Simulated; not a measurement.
**Single-point calculation of BaThF$_{6}$**

The run: single-point calculation of BaThF$_{6}$ (P-6m2, 8 atoms in the cell). Method and program: DFT, PBE, plane waves, PAW, no spin polarisation.

The structure derives from a Materials Project entry. Figures and captions count atoms from 1; the log counts them from 0 in places.

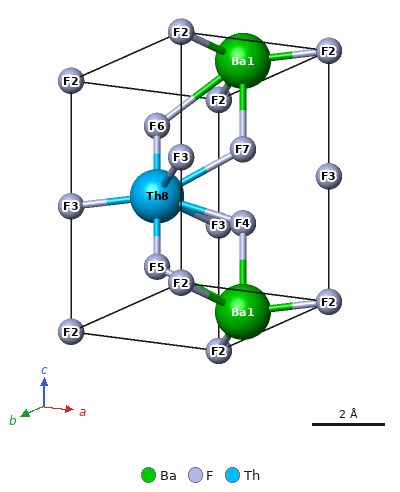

Fig. 1: The structure (ball-and-stick view of the cell of the calculation, seen at an oblique angle; atoms are numbered from 1 in the order of the input).

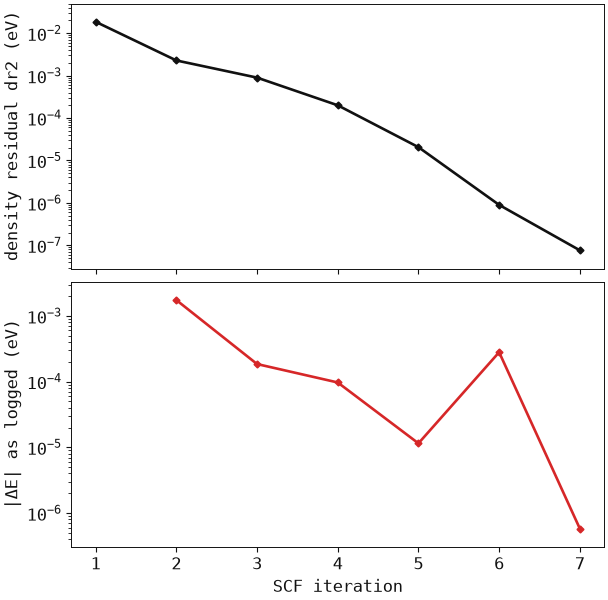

Fig. 2: Convergence of the self-consistent field: density residual dr2 and size of the energy change against the SCF iteration. The residual falls at every step.

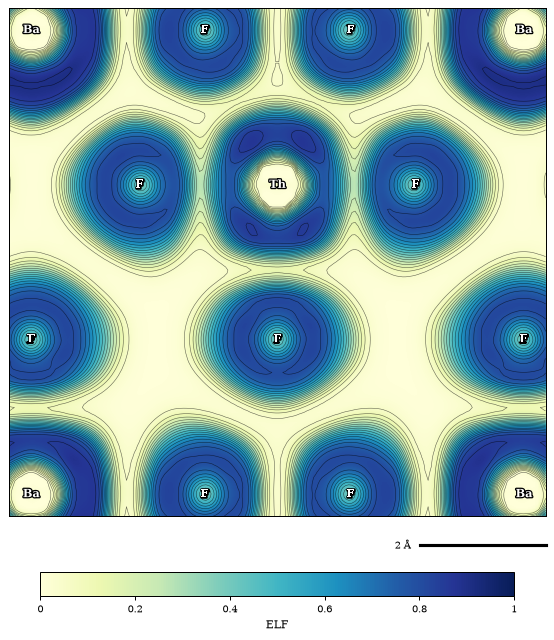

Fig. 3: ELF on the (110) plane of the conventional cell. The section cuts through Ba, F and Th sites. Th–F (2.20 Å): the ELF is about 0.40 at the midpoint and 0.25 at its lowest between the atoms. Ba–F (2.47 Å): the ELF is about 0.20 at the midpoint and 0.10 at its lowest between the atoms (a largely ionic contact). The strong features right at Ba and Th lie inside the PAW spheres (semicore, d or f shells) and say nothing about bonding. The fields are those of the smooth PAW valence density.

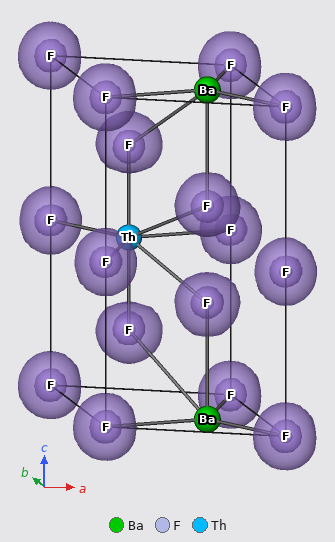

Fig. 4: Isosurface of the electron localisation function at 0.75 (purple), seen slightly off an axis. Only the valence region is drawn (cores and ρ < 0.01 e/Å³ removed). Sticks mark near contacts. The outline is the cell set on symmetry axes. Profiles from the grid: Th–F (2.20 Å): the ELF is about 0.40 at the midpoint and 0.25 at its lowest between the atoms.

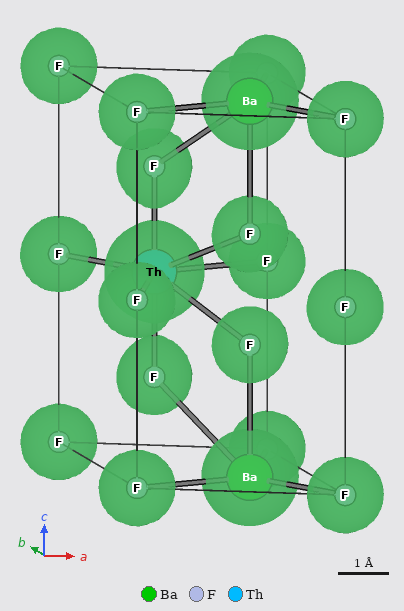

Fig. 5: Isosurface of the valence pseudo-density at 0.8 e/Å³ (green), seen slightly off an axis. Sticks mark near contacts. The outline is the cell set on symmetry axes. At this value the density breaks into separate islands; it holds about 70 % of the electrons treated as valence (semicore included). It is pinched off along the Th–F (2.20 Å), Ba–F (2.47 Å), Th–F (2.47 Å) and Ba–F (2.77 Å) contacts. On the grid the lowest density along these lines, outside the cores, is 0.67 e/Å³ (Th–F, 2.20 Å), 0.31 e/Å³ (Ba–F, 2.47 Å), 0.35 e/Å³ (Th–F, 2.47 Å) and 0.16 e/Å³ (Ba–F, 2.77 Å).

The input and output of the run follow.

**Input file**
```yaml
crystal:
  lattice:
    - [4.271716181214, 0.0, 0.0]
    - [-2.135858090607, 3.699414730688, 0.0]
    - [0.0, 0.0, 7.8539919421]
  atoms:
    - { symbol: Ba, position: [0.6666666666667, 0.3333333333333, 0.0] }
    - { symbol: F, position: [0.0, 0.0, 0.0] }
    - { symbol: F, position: [0.0, 0.0, 0.5] }
    - { symbol: F, position: [0.6666666666667, 0.3333333333333, 0.3525134781] }
    - { symbol: F, position: [0.3333333333333, 0.6666666666667, 0.2197810404] }
    - { symbol: F, position: [0.3333333333333, 0.6666666666667, 0.7802189596] }
    - { symbol: F, position: [0.6666666666667, 0.3333333333333, 0.6474865219] }
    - { symbol: Th, position: [0.3333333333333, 0.6666666666667, 0.5] }
  symmetry: { detect: false }
basis:
  ecutwfc: 420
  ecutrho_ratio: 4
kpoints:
  mp_grid: { grid: [6, 6, 4] }
hamiltonian:
  xc: pbe
scf:
  occupations: { method: gaussian, width: 0.05 }
output:
  forces: true
  stress: true
  write_density: true
  write_potential: true
  elf: true
  volumetric_format: npy
```

Launched with:
```bash
dft run input.yaml --threads 8 --pin off --max-ram 12288MiB --backend cpu --events-out ev --progress --plain --runs-dir out
```

**What the program printed**
```
Engine: dft, aarch64-unknown-linux-gnu
Pseudopotentials: kind: paw
Pseudopotential: Ba, paw, valence charge 10, recommended cutoff 420 eV (normal), Ba.paw
Pseudopotential: F, paw, valence charge 7, recommended cutoff 420 eV (normal), F.paw
Pseudopotential: Th, paw, valence charge 12, recommended cutoff 420 eV (normal), Th.paw
Functional definition: PBE
  parameter kappa = 0.804
  parameter beta = 0.06672455060314922
  exchange = pbe_x(kappa = kappa, mu = beta*pi^2/3)
  correlation = pbe_c(beta = beta)
Crystal: 8 atoms, lattice volume = 124.115 Å³
Basis set: ecut = 420 eV, 2397 PW (Γ), exchange–correlation on 60×60×108 points (8 copies of the dense FFT grid, shifted against one another)
Bands: 40, of which v1, the nominal top of the filled ones, is band 32 counted from 1 (31 counted from 0)
Symmetry: 1 space group operations
k-points: 76 of 144 (time reversal used)
Non-local potential: Ba, projectors of the file, l = 0: 3, l = 1: 2, l = 2: 2, l = 3: 2
Non-local potential: F, projectors of the file, l = 0: 2, l = 1: 2, l = 2: 1
Non-local potential: Th, projectors of the file, l = 0: 3, l = 1: 2, l = 2: 2, l = 3: 3
PAW form: soft (Blöchl's): semilocal exchange-correlation on the pseudo side does not see the compensation charge
PAW one-centre angular grid: Ba, 194 points (default); XC on 64 Gauss nodes
PAW one-centre angular grid: F, 110 points (default); XC on 64 Gauss nodes
PAW one-centre angular grid: Th, 590 points (default); XC on 64 Gauss nodes
Initial density: superposition of atomic densities (neutral atoms: chi_scale 0, normalization atom), corrected by the library's trained network
Initial wavefunctions: pseudopotential atomic-orbital guess
Functional: x = pbe(κ = 0.804, μ = 0.2195149727645171), c = pbe(β = 0.06672455060314922)
SCF iter   1: F=—  HF=-24048.456586 eV  |F-HF|=—  |Δ(HF+E_count)|=         —  Δρ=3.99e-3  dr2=1.86e-2  ethr=1.77e-3  ⟨swp⟩=6.9  Hψ=13323  notcnv=0
preconditioner: auto → Resta (q_TF=auto, 2.443 Å⁻¹)  ε∞=4.6  [insulator: Δε(μ)=5.141 eV  Ē_g=13.762 eV  σ=0.050 eV  W_gap=1.00  n_scr=36 (ndim 8)  ℏωp=26.2 eV  f_vac=0.079  D(μ)=0.00/eV (n_scr^D=0)  ε∞_Penn≈4.6]
SCF iter   2: F=—  HF=-24048.454845 eV  |F-HF|=—  |Δ(HF+E_count)|=   1.74e-3  Δρ=1.86e-3  dr2=2.28e-3  ethr=2.91e-5  ⟨swp⟩=2.0  Hψ=6370  notcnv=0  defer=39
SCF iter   3: F=—  HF=-24048.455030 eV  |F-HF|=—  |Δ(HF+E_count)|=   1.85e-4  Δρ=7.82e-4  dr2=8.98e-4  ethr=3.57e-6  ⟨swp⟩=2.0  Hψ=4689  notcnv=0  defer=39
SCF iter   4: F=—  HF=-24048.455127 eV  |F-HF|=—  |Δ(HF+E_count)|=   9.70e-5  Δρ=3.64e-4  dr2=2.00e-4  ethr=1.40e-6  ⟨swp⟩=2.1  Hψ=5280  notcnv=0  defer=39
SCF iter   5: F=—  HF=-24048.455139 eV  |F-HF|=—  |Δ(HF+E_count)|=   1.15e-5  Δρ=1.33e-4  dr2=2.06e-5  ethr=3.13e-7  ⟨swp⟩=2.0  Hψ=4725  notcnv=0  defer=39
SCF iter   6: F=—  HF=-24048.455418 eV  |F-HF|=—  |Δ(HF+E_count)|=   2.80e-4  Δρ=2.29e-5  dr2=8.98e-7  ethr=3.23e-8  ⟨swp⟩=2.0  Hψ=5218  notcnv=0  defer=39
SCF iter   7: F=-24048.455419 eV  HF=-24048.455419 eV  |F-HF|=2.40e-8  |Δ(HF+E_count)|=   5.80e-7  Δρ=6.13e-6  dr2=7.63e-8  ethr=1.56e-10  ⟨swp⟩=13.3  Hψ=26506  notcnv=0
SCF 1 converged in 7 iterations: F = -24048.455419 eV  dr2 = 7.63e-8
  greatest PAW one-centre occupation: 0.979 electrons in one spin orbital (limit 2), on the Th atom at site 7 (counted from 0), in its partial waves of l = 0
SCF converged after 7 iterations
Free energy (F): -24048.455419 eV
Harris-Foulkes:  -24048.455419 eV  (|F-HF|=2.40e-8)
Internal energy: -24048.455419 eV  (E = F + TS)
E sigma→0 (E₀):  -24048.455419 eV
Fermi energy:    7.965461 eV
--- Per-component energies (eV) ---
  E_band       = -220.703280
  E_kinetic    = 1635.873318
  E_local      = -4258.325638  (includes V_loc(G=0)·N_el)
  E_nonlocal   = 653.574236
  E_hartree    = 1578.246421
  E_xc         = -1039.203282
  E_vxc        = -930.841855  (∫ρ·V_xc dr)
  E_paw        = -18476.283999  (= ΣΔE_a)
  E_vpaw       = -477.488210  (= ΣTr[D̂ρ^β])
  E_aug_tail   = 0.012254  (compensation charges beyond the density's cutoff)
  E_ewald      = -4142.348729
  E_smearing   = -0.000000  (= −TS)
  E_closure    = 0.000000  (closes the sum)
  Σ components = -24048.455419   (vs F -24048.455419, Δ=0.00e0)
--- Forces (eV/Å), atoms counted from 1 ---
  atom   1  Ba     0.00000021    -0.00000004    -0.00000123
  atom   2  F     -0.00000002    -0.00000003     0.00000019
  atom   3  F     -0.00000001     0.00000001    -0.00000010
  atom   4  F      0.00000002    -0.00000002     0.00295665
  atom   5  F      0.00000000    -0.00000001    -0.00384048
  atom   6  F     -0.00000000     0.00000001     0.00384224
  atom   7  F     -0.00000002    -0.00000001    -0.00295641
  atom   8  Th    -0.00000006    -0.00000013    -0.00000064
  max |Σ_I F_I| component: 2.19e-7 eV/Å
--- Stress (GPa, compression-positive) ---
       -0.038996       0.000000      -0.000000
        0.000000      -0.038996       0.000000
       -0.000000       0.000000       0.044673
  P = ⅓ Tr σ = -0.0111 GPa (-0.111 kbar)
--- Band table (eV; the first three rows and the last of 76) ---
  k-point 0: bands = ["-31.4856", "-17.6333", "-16.5268", "-15.8212", "-15.1520", "-14.6617", "-14.2482", "-13.6453", "-9.2381", "-9.2381", "-8.4124", "-2.6213", "-2.5986", "-2.5986", "0.9881", "0.9881", "2.2165", "2.4335", "2.9029", "2.9794", "2.9794", "3.2935", "3.2935", "4.0004", "4.2306", "4.2306", "4.2999", "4.2999", "4.6970", "4.6970", "4.9199", "5.3321", "10.7672", "10.7672", "10.7822", "10.9358", "10.9934", "10.9934", "11.6771", "12.3556"]
  k-point 1: bands = ["-31.4856", "-17.6376", "-16.5271", "-15.7902", "-15.1828", "-14.6601", "-14.2484", "-13.6435", "-9.2381", "-9.2381", "-8.4085", "-2.6530", "-2.5988", "-2.5988", "0.9854", "0.9854", "2.3026", "2.4311", "2.9365", "2.9365", "3.0832", "3.3938", "3.3938", "3.8998", "4.1461", "4.1461", "4.3075", "4.3075", "4.7174", "4.7174", "4.8983", "5.1363", "10.7675", "10.7675", "10.7822", "10.9423", "10.9926", "10.9926", "11.6157", "12.6065"]
  k-point 2: bands = ["-31.4856", "-17.6418", "-16.5273", "-15.7561", "-15.2169", "-14.6582", "-14.2488", "-13.6418", "-9.2381", "-9.2381", "-8.4045", "-2.6841", "-2.5991", "-2.5991", "0.9828", "0.9828", "2.4059", "2.4250", "2.9058", "2.9058", "3.3115", "3.4972", "3.4972", "3.7710", "4.0547", "4.0547", "4.3094", "4.3094", "4.7350", "4.7350", "4.8812", "4.9061", "10.7678", "10.7678", "10.7822", "10.9481", "10.9917", "10.9917", "11.5619", "12.9622"]
  k-point 75: bands = ["-31.4554", "-17.3540", "-16.7894", "-15.7317", "-15.1356", "-14.9042", "-14.2988", "-14.0883", "-9.4122", "-8.6620", "-8.4871", "-2.8901", "-2.6522", "-2.4307", "1.3370", "1.9223", "2.0584", "2.4840", "2.8254", "3.0589", "3.1018", "3.3722", "3.5541", "3.7756", "3.9589", "4.2511", "4.3942", "4.5584", "4.5845", "4.8303", "5.0427", "5.0773", "10.6135", "10.7080", "10.7263", "10.9848", "11.0412", "11.0684", "11.6073", "12.7045"]
```

**File rho_z.tsv**
```
# z_ang	rho[e/angstrom^3]
# format = dft-planar-average/11
# lattice	4.271716181	0.000000000	0.000000000
# lattice	-2.135858091	3.699414731	0.000000000
# lattice	0.000000000	0.000000000	7.853991942
# sites	8
# site	56	2.135858091	1.233138244	0.000000000
# site	9	0.000000000	0.000000000	0.000000000
# site	9	0.000000000	0.000000000	3.926995971
# site	9	2.135858091	1.233138244	2.768638016
# site	9	-0.000000000	2.466276487	1.726158520
# site	9	-0.000000000	2.466276487	6.127833422
# site	9	2.135858091	1.233138244	5.085353926
# site	90	-0.000000000	2.466276487	3.926995971
0.000000	8.770720e-1
0.145444	8.203728e-1
0.290889	6.797040e-1
0.436333	5.197891e-1
0.581777	3.871501e-1
0.727221	2.865583e-1
0.872666	2.148040e-1
1.018110	1.810413e-1
1.163554	1.978304e-1
1.308999	2.798676e-1
1.454443	4.153103e-1
1.599887	5.434601e-1
1.745332	5.915384e-1
1.890776	5.364672e-1
2.036220	4.281187e-1
2.181664	3.494465e-1
2.327109	3.617259e-1
2.472553	4.615971e-1
2.617997	5.823500e-1
2.763442	6.504890e-1
2.908886	6.367564e-1
3.054330	5.706063e-1
3.199774	5.203045e-1
3.345219	5.363300e-1
3.490663	6.240659e-1
3.636107	7.587329e-1
3.781552	8.830658e-1
3.926996	9.330043e-1
4.072440	8.830658e-1
4.217885	7.587329e-1
4.363329	6.240659e-1
4.508773	5.363300e-1
4.654217	5.203045e-1
4.799662	5.706063e-1
4.945106	6.367563e-1
5.090550	6.504890e-1
5.235995	5.823500e-1
5.381439	4.615971e-1
5.526883	3.617259e-1
5.672328	3.494466e-1
5.817772	4.281187e-1
5.963216	5.364672e-1
6.108660	5.915384e-1
6.254105	5.434600e-1
6.399549	4.153103e-1
6.544993	2.798676e-1
6.690438	1.978304e-1
6.835882	1.810413e-1
6.981326	2.148040e-1
7.126770	2.865583e-1
7.272215	3.871501e-1
7.417659	5.197891e-1
7.563103	6.797040e-1
7.708548	8.203728e-1
```

**File v_z.tsv**
```
# z_ang	v_es[eV]	v_tot[eV]
# format = dft-planar-average/11
# xc	pbe
# density_cutoff_ev	1680
# datasets	Ba=:simpson_from_first_knot:soft	F=:simpson_from_first_knot:soft	Th=:simpson_from_first_knot:soft
# lattice	4.271716181	0.000000000	0.000000000
# lattice	-2.135858091	3.699414731	0.000000000
# lattice	0.000000000	0.000000000	7.853991942
# sites	8
# site	56	2.135858091	1.233138244	0.000000000
# site	9	0.000000000	0.000000000	0.000000000
# site	9	0.000000000	0.000000000	3.926995971
# site	9	2.135858091	1.233138244	2.768638016
# site	9	-0.000000000	2.466276487	1.726158520
# site	9	-0.000000000	2.466276487	6.127833422
# site	9	2.135858091	1.233138244	5.085353926
# site	90	-0.000000000	2.466276487	3.926995971
0.000000	-1.953639e0	-1.427212e1
0.145444	-1.548657e0	-1.364504e1
0.290889	-2.916529e-1	-1.196374e1
0.436333	1.620579e0	-9.359592e0
0.581777	3.967254e0	-6.156211e0
0.727221	6.145581e0	-3.099508e0
0.872666	7.829997e0	-6.921941e-1
1.018110	9.179772e0	1.199637e0
1.163554	9.567235e0	1.881446e0
1.308999	9.284858e0	1.785648e0
1.454443	8.917862e0	1.444847e0
1.599887	8.705099e0	1.086526e0
1.745332	8.773024e0	1.077394e0
1.890776	9.056937e0	1.107600e0
2.036220	9.565495e0	1.461019e0
2.181664	9.625937e0	1.395613e0
2.327109	9.183632e0	7.263712e-1
2.472553	8.181841e0	-4.145984e-1
2.617997	6.706027e0	-2.190646e0
2.763442	5.338970e0	-3.932472e0
2.908886	3.944771e0	-5.883206e0
3.054330	2.453842e0	-8.069803e0
3.199774	6.649487e-1	-1.054402e1
3.345219	-1.763689e0	-1.369354e1
3.490663	-4.707340e0	-1.735625e1
3.636107	-7.548013e0	-2.080679e1
3.781552	-9.434508e0	-2.308251e1
3.926996	-1.005375e1	-2.394237e1
4.072440	-9.434508e0	-2.308251e1
4.217885	-7.548013e0	-2.080679e1
4.363329	-4.707340e0	-1.735625e1
4.508773	-1.763690e0	-1.369354e1
4.654217	6.649484e-1	-1.054402e1
4.799662	2.453841e0	-8.069803e0
4.945106	3.944770e0	-5.883207e0
5.090550	5.338969e0	-3.932473e0
5.235995	6.706026e0	-2.190647e0
5.381439	8.181840e0	-4.145993e-1
5.526883	9.183631e0	7.263701e-1
5.672328	9.625936e0	1.395612e0
5.817772	9.565494e0	1.461018e0
5.963216	9.056936e0	1.107599e0
6.108660	8.773022e0	1.077393e0
6.254105	8.705098e0	1.086525e0
6.399549	8.917861e0	1.444846e0
6.544993	9.284857e0	1.785647e0
6.690438	9.567234e0	1.881446e0
6.835882	9.179771e0	1.199636e0
6.981326	7.829996e0	-6.921945e-1
7.126770	6.145580e0	-3.099509e0
7.272215	3.967253e0	-6.156211e0
7.417659	1.620579e0	-9.359592e0
7.563103	-2.916531e-1	-1.196374e1
7.708548	-1.548657e0	-1.364504e1
```

**Results in brief**

```json
{"quantity": "outcome", "value": "converged"}
{"quantity": "space group (tolerance 0.01 Å)", "value": "P-6m2 (187)"}
{"quantity": "electrons treated", "value": "64"}
{"quantity": "free energy", "value": "−24048.4554 eV"}
{"quantity": "Fermi energy", "value": "7.965 eV"}
{"quantity": "gap on the k-point mesh", "value": "5.11 eV"}
{"quantity": "pressure", "value": "−0.01 GPa"}
{"quantity": "largest force (length of the vector)", "value": "0.004 eV/Å"}
{"quantity": "hardware", "value": "8 threads of Arm Neoverse V2, 24 GiB of memory available, shared host"}
{"quantity": "wall time", "value": "6.4 s (CPU time 49 s)"}
{"quantity": "peak memory", "value": "0.7 GiB"}
```

**Remarks**

Settings chosen away from the usual ones: crystal.symmetry = {"detect": false}. Spin–orbit coupling is left out, which matters for Th.
